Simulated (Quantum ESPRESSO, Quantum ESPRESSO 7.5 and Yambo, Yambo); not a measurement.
# LiBr (Fm-3m): G0W0 on several meshes in Yambo

Aim: the GW shift of LiBr (Fm-3m) against the k mesh.

Calculated with Quantum ESPRESSO 7.5 and Yambo 5.3.0; PBE and many-body steps on it, plane waves.

**1. The starting structure**

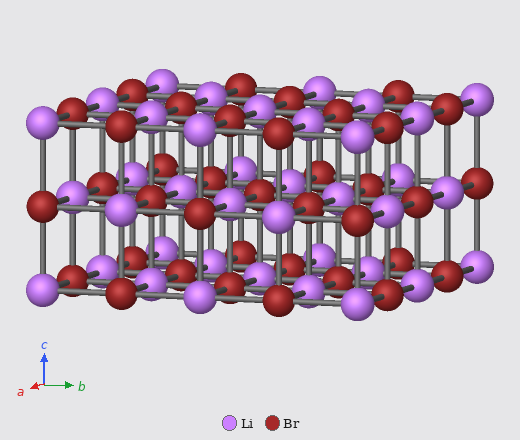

The cell as given, slightly off an axis (lithium purple, bromine red). 2×2×1 cells are drawn. This picture shows the conventional cell, with its axes. Some periodic images of atoms are drawn too.

The cell and positions come from the Crystallography Open Database and are kept as given unless a step says otherwise.

**2. Empty states on the mesh, 4×4×4 mesh, 501 bands**

This step: Quantum ESPRESSO 7.5; DFT, PBE, plane waves, norm-conserving pseudopotentials.

The sums over transitions need many empty states on a uniform mesh; this step solves for them.

pw.in

```
&control
  calculation = 'nscf'
  prefix = 'x'
  outdir = 'o'
  pseudo_dir = 'pseudo'
/
&system
  ibrav = 0
  nat = 2
  ntyp = 2
  ecutwfc = 76.0
  nbnd = 501
  force_symmorphic = .true.
/
&electrons
  conv_thr = 1e-9
  electron_maxstep = 80
  diago_full_acc = .true.
  diago_thr_init = 5e-6
/
ATOMIC_SPECIES
  Li 6.94 Li.upf
  Br 79.904 Br.upf
CELL_PARAMETERS angstrom
  0.0000000000 2.7506500000 2.7506500000
  2.7506500000 0.0000000000 2.7506500000
  2.7506500000 2.7506500000 0.0000000000
ATOMIC_POSITIONS crystal
  Li 0.0000000000 0.0000000000 0.0000000000
  Br 0.5000000000 0.5000000000 0.5000000000
K_POINTS automatic
  4 4 4 0 0 0
```

The run is started by

```sh
$ OMP_NUM_THREADS=1 mpirun -n 4 pw.x -nk 4 -in pw.in > pw.out
```

Log:

```text
Program PWSCF v.7.5 starts

     This program is part of the open-source Quantum ESPRESSO suite
     for quantum simulation of materials; please cite
         "P. Giannozzi et al., J. Phys.:Condens. Matter 21 395502 (2009);
         "P. Giannozzi et al., J. Phys.:Condens. Matter 29 465901 (2017);
         "P. Giannozzi et al., J. Chem. Phys. 152 154105 (2020);
     in publications or presentations arising from this work. More details at

     Atomic positions and unit cell read from directory:
     o/x.save/

     Message from routine setup:
[...]
72.0947  72.0947  72.3074  78.3033  78.9197  81.1973  81.1973  81.7034
     [... 51 further rows ...]
   295.4891 295.7500 296.0060 296.0060 296.2244 296.2397 297.0204 297.0204
   298.2273 298.2273 298.7194 298.9103 298.9103

          k = 0.3536 0.0000 0.0000 (  3122 PWs)   bands (ev):

     [... further k-points ...]

     highest occupied, lowest unoccupied level (ev):     3.6882    8.6263

     XML data file, pseudopotentials, collected wavefunctions

=------------------------------------------------------------------------------=
   JOB DONE.
=------------------------------------------------------------------------------=
```

Run time: 53 s. Hardware: 4 MPI ranks of Arm Neoverse V2, shared host; peak memory 0.85 GiB.

Numbers from this step:

```yaml
gap: 4.938 eV
k_of_the_valence_top: 0, 0, 0
k_of_the_conduction_bottom: 0, 0, 0
least_direct_gap: 4.938 eV
k_points_computed: 8
lowest_point_of_the_top_converged_band_above_the_valence_top: 287.2114 eV
```

On this mesh the gap is 4.938 eV.

The density comes from a self-consistent run that is not shown.

**3. Conversion and set-up**

This step: Yambo 5.3.0; conversion and set-up on PBE, plane waves, norm-conserving pseudopotentials.

The states are converted to the many-body program's format and the q mesh is built.

The run is started by

```sh
$ (cd o/x.save; p2y > p2y.log; mv SAVE ../..); yambo > setup.log
```

Log:

```text
 Yambo, version 5.3.0

 [02] CORE Variables Setup
 =========================

  [02.01] Unit cells
  ==================

  Cell kind             :  FCC
  Atoms in the cell     :  Li  Br
  number of Li atoms    :  1
  number of Br atoms    :  1

  List of atomic masses
  Mass of Li    :  6.940000
  Mass of Br    :  79.90400

  List of atomic coordinates    : [cc]
  Li1       :  0.000000  0.000000  0.000000  order 1
  Br1       :  5.197975  5.197975  5.197975  order 2

  Alat factors          :  5.197975  5.197975  5.197975 [a.u.]
  Direct lattice volume :  280.8876 [a.u.]
[...]
==========================================

 IBZ Q-points                                      :   8
 BZ  Q-points                                      :   64

 K/Q-points units:
 rlu = crystal or reduced units; cc = cartesian coordinates; iku = interal k-units

 Q [1]          [rlu]:  0.000000  0.000000  0.000000
 Q [2]          [rlu]: -0.97745E-17 -0.97745E-17  0.25000
 Q [3]          [rlu]:  0.19549E-16  0.19549E-16 -0.50000
[...]
Q [7]          [rlu]: -0.25816E-17 -0.50000     -0.50000
 Q [8]          [rlu]:  0.250000 -0.500000 -0.250000

  [03.01] X indexes
  =================

   [03.01.01] Sigma indexes
   ========================

 [06] Game Over & Game summary
```

**4. 4×4×4**

G0W0 replaces the xc potential by the self-energy, built once from these orbitals. Only a window of levels is corrected, while the sums run over the empty bands that the input names.

This step: G0W0 on PBE, plane waves, norm-conserving pseudopotentials.

gw2.in

```
HF_and_locXC
gw0
dyson
ppa
em1d
rim_cut
RandQpts= 1000000
RandGvec= 1 RL
EXXRLvcs= 76 Ry
VXCRLvcs= 304 Ry
Chimod= "HARTREE"
% BndsRnXp
 1 | 210 |
%
NGsBlkXp= 17 Ry
% LongDrXp
 1 | 1 | 1 |
%
% GbndRnge
 1 | 210 |
%
DysSolver= "n"
ExtendOut
PPAPntXp= 27.21138 eV
% QPkrange
 1 | 1 | 9 | 12 |
%
```

The run is started by

```sh
$ OMP_NUM_THREADS=1 mpirun -n 4 yambo -F gw2.in -J gw2 -C gw2 > gw2.log
```

Log:

```text
 Yambo, version 5.3.0

 [02] CORE Variables Setup
 =========================

  [... cell, symmetries and grids as in the set-up ...]

  [02.05] Energies & Occupations
  ==============================

  [X] === General ===
  [X] Electronic Temperature                        :  0.000000  0.000000 [eV K]
  [X] Bosonic    Temperature                        :  0.000000  0.000000 [eV K]
  [X] Finite Temperature mode                       : no
  [X] El. density                                   :  0.48050E+24 [cm-3]
  [X] Fermi Level                                   :  3.688161 [eV]

  [X] === Gaps and Widths ===
  [X] Conduction Band Min                           :  4.938102 [eV]
  [X] Valence Band Max                              :  0.000000 [eV]
  [X] Filled Bands                                  :  10
  [X] Empty Bands                                   :    11   501
  [X] Direct Gap                                    :  4.938102 [eV]
  [X] Direct Gap localized at k                     :  1
  [X] Indirect Gap                                  :  4.938102 [eV]
  [X] Indirect Gap between kpts                     :  1  1
  [X] Last valence band width                       :  1.136711 [eV]
  [X] 1st conduction band width                     :  3.078079 [eV]

 [03] Transferred momenta grid and indexing
 ==========================================

 IBZ Q-points                                      :   8
 BZ  Q-points                                      :   64

 K/Q-points units:
 rlu = crystal or reduced units; cc = cartesian coordinates; iku = interal k-units

 Q [1]          [rlu]:  0.000000  0.000000  0.000000
 Q [2]          [rlu]: -0.97745E-17 -0.97745E-17  0.25000
 Q [3]          [rlu]:  0.19549E-16  0.19549E-16 -0.50000
 Q [4]          [rlu]:  0.12908E-17  0.25000      0.25000
 Q [5]          [rlu]:  0.21767E-16  0.25000      0.50000
 Q [6]          [rlu]:  0.19549E-16  0.25000     -0.25000
 Q [7]          [rlu]: -0.25816E-17 -0.50000     -0.50000
 Q [8]          [rlu]:  0.250000 -0.500000 -0.250000

 [04] Coloumb potential Random Integration (RIM)
 ===============================================

  [04.01] RIM initialization
  ==========================

  * Diagonal components only detected *

  8 x (sBL volume)        :  0.110387 [a.u.]
  sBZ random points       :  1000000
  Points outside the sBZ  :   7968281
  RL volume               :  0.883094 [a.u.]
  Integrated volume       :  0.886609 [a.u.]

  [04.02] RIM integrals
  =====================

  Gamma point sphere radius             :  0.087014 [a.u.]
  Points outside the sphere             :   800476
  [Int_sBZ(q=0) 1/q^2]*(Vol_sBZ)^(-1/3) =:  7.776341
                                 should be <:  7.795600

  Summary of Coulomb integrals for non-metallic bands |Q|[au] RIM/Bare

  Q [1] 0.100000E-4 0.997530 * Q [2] 0.261708 1.068455
  Q [4] 0.302194 1.066792 * Q [6] 0.427367 1.029758
  Q [5] 0.501132 1.022667 * Q [3] 0.523415 1.020719
  Q [7] 0.604388 1.017590 * Q [8] 0.675726 1.014588

 [WARNING] [Xp] User bands 1-210 break level degeneracy

 [05] Dipoles
 ============

  [05.01] Setup: observables and procedures
  =========================================

 [06] Dynamic Dielectric Matrix (PPA)
 ====================================

 [WR./gw2//ndb.pp]---------------------------------------------------------------
  Brillouin Zone Q/K grids (IBZ/BZ)                :    8   64    8   64
  RL vectors                                       :   3839 [WF]
  Coulomb cutoff potential                         : none
  Electronic Temperature                           :  0.000000 [K]
  Bosonic    Temperature                           :  0.000000 [K]
  PPA    diel. fun.  energies                      : Perdew, Burke & Ernzerhof(X)+Perdew, Burke & Ernzerhof(C)
  wavefunctions                                    : Perdew, Burke & Ernzerhof(X)+Perdew, Burke & Ernzerhof(C)
  Global Gauge                                     : length
  X matrix size                                    :   339
  X band range                                     :    1  210
  X e/h energy range                               : -1.000000 -1.000000 [eV]
  X Time ordering                                  : R
  X Hxc Kernel                                     : HARTREE
  X Drude frequency                                :  0.000000  0.000000
  X poles                                          :  100.0000 [o/o]
  RL vectors in the sum                            :   3839
  [r,Vnl] included                                 : yes
  Field direction                                  :  0.577350E-5  0.577350E-5  0.577350E-5
  BZ energy Double Grid                            : no
  BZ energy DbGd points                            : 0
  BZ Q point size factor                           : -1.000000
  X Optical Averaged directions                    : none

 [07] Local Exchange-Correlation + Non-Local Fock
 ================================================

 [VXC] Plane waves :  25125
 [EXS] Plane waves :   3215

 QP @ state[ 1 ] K range:  1  1
 QP @ state[ 1 ] b range:   9  12

 [xc] Functional : Perdew, Burke & Ernzerhof(X)+Perdew, Burke & Ernzerhof(C)
 [xc] LIBXC used to calculate xc functional
  PP Number of Atomic Species                      :  2
  NLCC RL compoments                               :  25125
  PP Number of Atomic Species                      :  2
  NLCC RL compoments                               :  25125

 [xc] E_xc :  -14.20358 [Ha]
      E_xc :  -28.40717 [Ry]

  Local XC kind (lXC) : Perdew, Burke & Ernzerhof(X)+Perdew, Burke & Ernzerhof(C)
  Non-Local XC kind (nlXC) : Hartree-Fock

  Corrections @ K [1] :  [eV]
 <9|nlXC|9> = -20.02582 -0.40958E-17 <9|lXC|9> = -14.96863  0.70806E-16
 <10|nlXC|10> = -20.02597  0.24415E-17 <10|lXC|10> = -14.96863  0.56645E-15
 <11|nlXC|11> = -5.957624  0.31985E-17 <11|lXC|11> = -9.798777  0.47202E-16
 <12|nlXC|12> = -3.739683  0.39799E-18 <12|lXC|12> = -8.709831 -0.47204E-16

 [08] Dyson equation: Newton solver
 ==================================

  [08.01] G0W0 (W PPA)
  ====================

  [  GW  ] Bands range     :    1  210
  [GW/PPA] G damping       :  0.100000 [eV]

  QP @ state[ 1 ] K range:  1  1
  QP @ state[ 1 ] b range:   9  12

   Sc/G bands                                       :    1  210
   Sc/G damping                                     :  0.100000 ev
   Sc bands terminator                              : no
   Sx RL components                                 :   3215

   QP @ state[ 1 ] K range                          :  1  1
   QP @ state[ 1 ] b range                          :   9  12
   GF energies kind                                 : Perdew, Burke & Ernzerhof(X)+Perdew, Burke & Ernzerhof(C)
   GF WF`s kind                                     : Perdew, Burke & Ernzerhof(X)+Perdew, Burke & Ernzerhof(C)
   Xs energies kind                                 : Perdew, Burke & Ernzerhof(X)+Perdew, Burke & Ernzerhof(C)
   Xs WF`s kind                                     : Perdew, Burke & Ernzerhof(X)+Perdew, Burke & Ernzerhof(C)

 [11] Game Over & Game summary
```

Numbers from this step:

| Property | Result |
| --- | --- |
| G0W0 gap on the points computed | 7.905 eV |
| starting gap on the mesh | 4.938 eV |
| k of the valence top | 0, 0, 0 |
| k of the conduction bottom | 0, 0, 0 |
| least direct G0W0 gap on the computed points | 7.905 eV |
| Z at the valence top | 0.8187 |
| Z at the conduction bottom | 0.8481 |

The gap on the mesh goes from 4.94 eV to 7.90 eV, a correction of +2.97 eV.

**5. Empty states on the mesh, 2×2×2 mesh, 210 bands**

This step: Quantum ESPRESSO 7.5; DFT, PBE, plane waves, norm-conserving pseudopotentials.

pw.in, as its differences from that of step 2:

```diff
@@ -11,3 +11,3 @@
   ecutwfc = 76.0
-  nbnd = 501
+  nbnd = 210
   force_symmorphic = .true.
@@ -31,2 +31,2 @@
 K_POINTS automatic
-  4 4 4 0 0 0
+  2 2 2 0 0 0
```

The run is started by

```sh
$ OMP_NUM_THREADS=1 mpirun -n 4 pw.x -nk 4 -in pw.in > pw.out
```

Log:

```text
[banner, memory and clock lines left out]
Program PWSCF v.7.5 starts

     Atomic positions and unit cell read from directory:
     o/x.save/

     Message from routine setup:
     using ibrav=0 with symmetry is DISCOURAGED, use correct ibrav instead

     Message from routine divide_et_impera:
     suboptimal parallelization: some nodes have no k-points

     G-vector sticks info

     bravais-lattice index     =            0
     lattice parameter (alat)  =       7.3510  a.u.
     unit-cell volume          =     280.8876 (a.u.)^3
     number of atoms/cell      =            2
[...]
[... 15 further rows ...]
[...]
168.7074 168.7074

          k =-0.3536-0.3536 0.3536 (  3142 PWs)   bands (ev):

[...]
[... 15 further rows ...]
[...]
160.3893 160.5872

          k =-0.7071 0.0000 0.0000 (  3138 PWs)   bands (ev):

[...]
74.9149  75.8722  79.9379  80.2758  80.2758  80.6276  80.6281  80.9673
     [... 15 further rows ...]
   159.5568 159.7712 159.7712 159.9476 160.5863 160.5863 161.5810 161.9028
   161.9028 162.3723

     highest occupied, lowest unoccupied level (ev):     3.6882    8.6263

     XML data file, pseudopotentials, collected wavefunctions
```

Wall time 6.2 s (4 MPI ranks); peak memory 0.36 GiB.

This step gave:

* gap: 4.938 eV
* k of the valence top: 0, 0, 0
* k of the conduction bottom: 0, 0, 0
* least direct gap: 4.938 eV
* k points computed: 3
* lowest point of the top converged band, above the valence top: 156.8991 eV

On this mesh the gap is 4.938 eV.

**6. Conversion and set-up**

This step: Yambo 5.3.0; conversion and set-up on PBE, plane waves, norm-conserving pseudopotentials.

The run is started by

```sh
$ (cd o/x.save; p2y > p2y.log; mv SAVE ../..); yambo > setup.log
```

Log:

```text
 Yambo, version 5.3.0

 [02] CORE Variables Setup
 =========================

  [02.01] Unit cells
  ==================

  Cell kind             :  FCC
  Atoms in the cell     :  Li  Br
  number of Li atoms    :  1
  number of Br atoms    :  1

  List of atomic masses
  Mass of Li    :  6.940000
  Mass of Br    :  79.90400

  List of atomic coordinates    : [cc]
  Li1       :  0.000000  0.000000  0.000000  order 1
  Br1       :  5.197975  5.197975  5.197975  order 2

  Alat factors          :  5.197975  5.197975  5.197975 [a.u.]
  Direct lattice volume :  280.8876 [a.u.]
[...]
0.000000  0.000000  0.000000  0.000000  0.000000  0.000000  0.000000  0.000000

 [03] Transferred momenta grid and indexing
 ==========================================

 IBZ Q-points                                      :  3
 BZ  Q-points                                      :   8

 K/Q-points units:
 rlu = crystal or reduced units; cc = cartesian coordinates; iku = interal k-units

 Q [1]          [rlu]:  0.000000  0.000000  0.000000
 Q [2]          [rlu]:  0.19549E-16  0.19549E-16 -0.50000
 Q [3]          [rlu]: -0.25816E-17 -0.50000     -0.50000

  [03.01] X indexes
  =================

   [03.01.01] Sigma indexes
   ========================

 [06] Game Over & Game summary
```

**7. 2×2×2**

This step: G0W0 on PBE, plane waves, norm-conserving pseudopotentials.

gw11.in

```
HF_and_locXC
gw0
dyson
ppa
em1d
rim_cut
RandQpts= 1000000
RandGvec= 1 RL
EXXRLvcs= 76 Ry
VXCRLvcs= 304 Ry
Chimod= "HARTREE"
% BndsRnXp
 1 | 210 |
%
NGsBlkXp= 17 Ry
% LongDrXp
 1 | 1 | 1 |
%
% GbndRnge
 1 | 210 |
%
DysSolver= "n"
ExtendOut
PPAPntXp= 27.21138 eV
% QPkrange
 1 | 1 | 9 | 12 |
%
```

The run is started by

```sh
$ OMP_NUM_THREADS=1 mpirun -n 4 yambo -F gw11.in -J gw11 -C gw11 > gw11.log
```

Log:

```text
 Yambo, version 5.3.0

 [02] CORE Variables Setup
 =========================

  [... cell, symmetries and grids as in the set-up ...]

  [02.05] Energies & Occupations
  ==============================

  [X] === General ===
  [X] Electronic Temperature                        :  0.000000  0.000000 [eV K]
  [X] Bosonic    Temperature                        :  0.000000  0.000000 [eV K]
  [X] Finite Temperature mode                       : no
  [X] El. density                                   :  0.48050E+24 [cm-3]
  [X] Fermi Level                                   :  3.688161 [eV]

  [X] === Gaps and Widths ===
  [X] Conduction Band Min                           :  4.938102 [eV]
  [X] Valence Band Max                              :  0.000000 [eV]
  [X] Filled Bands                                  :  10
  [X] Empty Bands                                   :   11  210
  [X] Direct Gap                                    :  4.938102 [eV]
  [X] Direct Gap localized at k                     :  1
  [X] Indirect Gap                                  :  4.938102 [eV]
  [X] Indirect Gap between kpts                     :  1  1
  [X] Last valence band width                       :  1.134067 [eV]
  [X] 1st conduction band width                     :  1.309130 [eV]

 [03] Transferred momenta grid and indexing
 ==========================================

 IBZ Q-points                                      :  3
 BZ  Q-points                                      :   8

 K/Q-points units:
 rlu = crystal or reduced units; cc = cartesian coordinates; iku = interal k-units

 Q [1]          [rlu]:  0.000000  0.000000  0.000000
 Q [2]          [rlu]:  0.19549E-16  0.19549E-16 -0.50000
 Q [3]          [rlu]: -0.25816E-17 -0.50000     -0.50000

 [04] Coloumb potential Random Integration (RIM)
[...]
================================================

 [VXC] Plane waves :  25125
 [EXS] Plane waves :   3215

 QP @ state[ 1 ] K range:  1  1
 QP @ state[ 1 ] b range:   9  12

 [xc] Functional : Perdew, Burke & Ernzerhof(X)+Perdew, Burke & Ernzerhof(C)
 [xc] LIBXC used to calculate xc functional
  PP Number of Atomic Species                      :  2
  NLCC RL compoments                               :  25125
  PP Number of Atomic Species                      :  2
  NLCC RL compoments                               :  25125

 [xc] E_xc :  -14.25191 [Ha]
      E_xc :  -28.50382 [Ry]

  Local XC kind (lXC) : Perdew, Burke & Ernzerhof(X)+Perdew, Burke & Ernzerhof(C)
  Non-Local XC kind (nlXC) : Hartree-Fock

  Corrections @ K [1] :  [eV]
 <9|nlXC|9> = -20.10926  0.34091E-17 <9|lXC|9> = -15.02532  0.56645E-15
 <10|nlXC|10> = -20.10926  0.63129E-18 <10|lXC|10> = -15.02532  0.18882E-15
 <11|nlXC|11> = -5.332869 -0.33481E-17 <11|lXC|11> = -9.607663 -0.18882E-15
 <12|nlXC|12> = -3.494866 -0.40495E-17 <12|lXC|12> = -8.587621 -0.94408E-16

 [08] Dyson equation: Newton solver
 ==================================

  [08.01] G0W0 (W PPA)
  ====================

  [  GW  ] Bands range     :    1  210
  [GW/PPA] G damping       :  0.100000 [eV]

  QP @ state[ 1 ] K range:  1  1
  QP @ state[ 1 ] b range:   9  12

   Sc/G bands                                       :    1  210
   Sc/G damping                                     :  0.100000 ev
   Sc bands terminator                              : no
   Sx RL components                                 :   3215

   QP @ state[ 1 ] K range                          :  1  1
   QP @ state[ 1 ] b range                          :   9  12
   GF energies kind                                 : Perdew, Burke & Ernzerhof(X)+Perdew, Burke & Ernzerhof(C)
   GF WF`s kind                                     : Perdew, Burke & Ernzerhof(X)+Perdew, Burke & Ernzerhof(C)
   Xs energies kind                                 : Perdew, Burke & Ernzerhof(X)+Perdew, Burke & Ernzerhof(C)
   Xs WF`s kind                                     : Perdew, Burke & Ernzerhof(X)+Perdew, Burke & Ernzerhof(C)

 [11] Game Over & Game summary
```

This step gave:

* G0W0 gap on the points computed: 7.697 eV
* starting gap on the mesh: 4.938 eV
* k of the valence top: 0, 0, 0
* k of the conduction bottom: 0, 0, 0
* least direct G0W0 gap on the computed points: 7.697 eV
* Z at the valence top: 0.8182
* Z at the conduction bottom: 0.8412

Against G0W0 in Yambo (4×4×4 mesh, 210 bands, screening to 231.3 eV, Godby-Needs plasmon pole), the gap moves by −0.207 eV.

(Part 1 of 2 ends here.)

[Paths, hosts, dates, memory and timing lines, banners, echoed tables and standing remarks are left out of the program output.]

[Logs are printed without paths, hosts, clocks, repeated set-up lines and the standing remarks that a program may print on its own settings, such as how far it seeks lower states.]

[Runs of the session that timed out or met a known fault of the program may be left out.]

[Hosts, paths, dates, database ids (printed as entryN), source tags and the programs' standing remarks are cut or masked in the printed files.]
